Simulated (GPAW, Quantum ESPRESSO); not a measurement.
Consider CaF2 (Fluorite, Fm-3m).

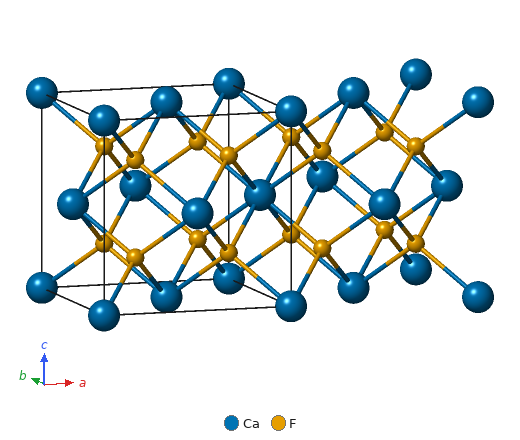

The structure (calcium blue, fluorine orange). 2×1×1 conventional cells are drawn. Some periodic images of atoms are drawn too.

```xyz
3
Lattice="0.0000 2.7310 2.7310 2.7310 0.0000 2.7310 2.7310 2.7310 0.0000" Properties=species:S:1:pos:R:3 pbc="T T T"
Ca    0.0000    0.0000    0.0000
F     4.0965    4.0965    4.0965
F     1.3655    1.3655    1.3655
```

Absorber: atom 2, with 4 Ca at 2.37 Å (tetrahedral, site symmetry -43m). Method: Quantum ESPRESSO XSpectra, PBE, full core hole (charged cell), 12-atom cell with 5.5 Å between holes, 4×4×4 k points, dipole transitions, Lorentzian half width 0.3 eV up to 4 eV, rising linearly to 2.5 eV at 25 eV (counted from xe0, 3.2 eV below the zero used here).

**Question.** Predict the near-edge structure at the F K edge.

Main maxima up to 24 eV above the zero (height): 1.4 eV (2.09), 3.4 eV (1.96) and 7.4 eV (1.24). A K edge sees empty p states on the absorber. The total-energy difference plus the lowest empty eigenvalue puts the zero at 696.02 eV. One term is added: -9.97 eV, since the hole is spin-paired here and a spin-polarised one costs that much less in the free atom (computed apart). The photon energy is then 686.05 eV. The functional and the charged cell's background leave an error of a few eV in such absolute values.

The F K spectrum (energy from the lowest empty level; intensity scaled to a mean of 1 over the first 20 eV; the points at xe0, where the cut of filled states can leave a spike, are interpolated):

```csv
E (eV),intensity
-2.0,0.05
-0.5,0.11
1.0,1.13
2.5,1.30
4.0,1.38
5.5,0.78
7.0,1.15
8.5,1.10
10.0,1.08
11.5,0.92
13.0,0.84
14.5,0.82
16.0,0.82
17.5,0.84
19.0,0.76
20.5,0.66
22.0,0.62
23.5,0.65
25.0,0.76
26.5,0.88
28.0,0.94
29.5,0.92
31.0,0.85
```

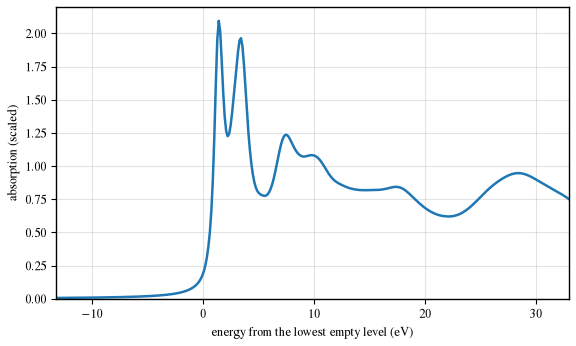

The F K edge.

The holes are only 5.5 Å apart, so the shape is probably not converged with cell size; no larger cell was run here. The structure is a published determination, not relaxed.

Wall times of the underlying runs (PBE, CaF2, cutoff 57 Ry), on shared hosts:

| program | run | atoms | k-mesh | core hole | hardware | wall time |
| --- | --- | --- | --- | --- | --- | --- |
| Quantum ESPRESSO's pw.x | SCF | 3 | 8×8×8 | – | 4 MPI ranks of Arm Neoverse V2 | 8.1 s |
| Quantum ESPRESSO's pw.x | SCF | 12 | 4×4×4 | FCH | 4 MPI ranks of Arm Neoverse V2 | 41 s |
| Quantum ESPRESSO's xspectra.x | a stored spectrum broadened anew | 12 | 4×4×4 | FCH | 1 thread of Arm Neoverse V2 | 1.1 s |

Each time is that of one step. Some steps read the files of earlier runs, which need not all be listed here.

[Banner, clock and machine lines of the logs are left out without a mark of their own.]

[Logs are printed without paths, hosts, clocks, repeated set-up lines and the standing remarks that a program may print on its own settings, such as how far it seeks lower states.]

[Hosts, paths, dates, database ids (printed as entryN), source tags and the programs' standing remarks are cut or masked in the printed files.]

[Lists of maxima count a maximum above −3 eV only where it reaches 4 % of the highest in the window and stands out from its surroundings by 2 % of it (1.5 % where it reaches 55 %); shoulders and weaker maxima are passed over, and of the rest the first, up to two pre-edge ones and the few strongest are named.]

[This study's Quantum ESPRESSO runs used version 7.5.]
